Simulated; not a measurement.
# Structure of AlH₃

AlH₃, cubic, space group Fd3̄m (No. 227), a = 8.949 Å. This is the relaxed structure, by LDA.

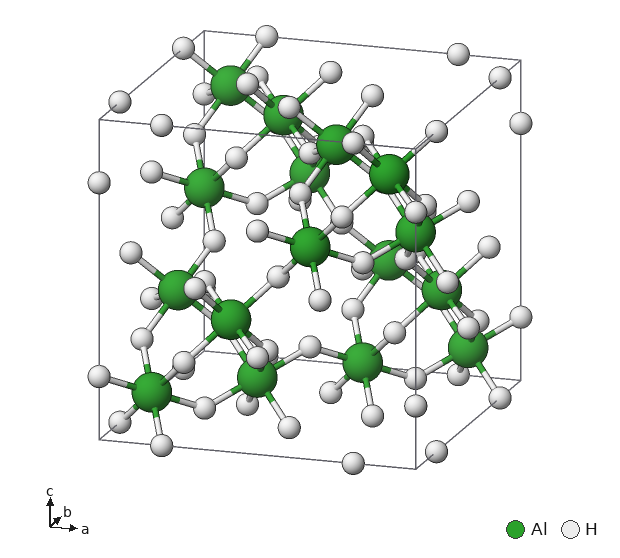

Thin lines mark the conventional cell.

Around each Al lie six H, at the corners of an octahedron, 1.71 Å away. The AlH₆ octahedra share corners with one another. Each H is bound to two Al. The bonds link all atoms into one three-dimensional net.

With 16 formula units in a cell of 716.7 Å³ the density is 1.11 g/cm³. The structure is taken as given: this run doesn't tell whether it is the form that the compound takes at room conditions.

Cost of the run (cell relaxation, LDA, AlH3, 16 atoms, k-mesh 6×6×6, cutoff 420 eV): 4.8 s of wall time on 2 threads of Arm Neoverse V2, shared host.
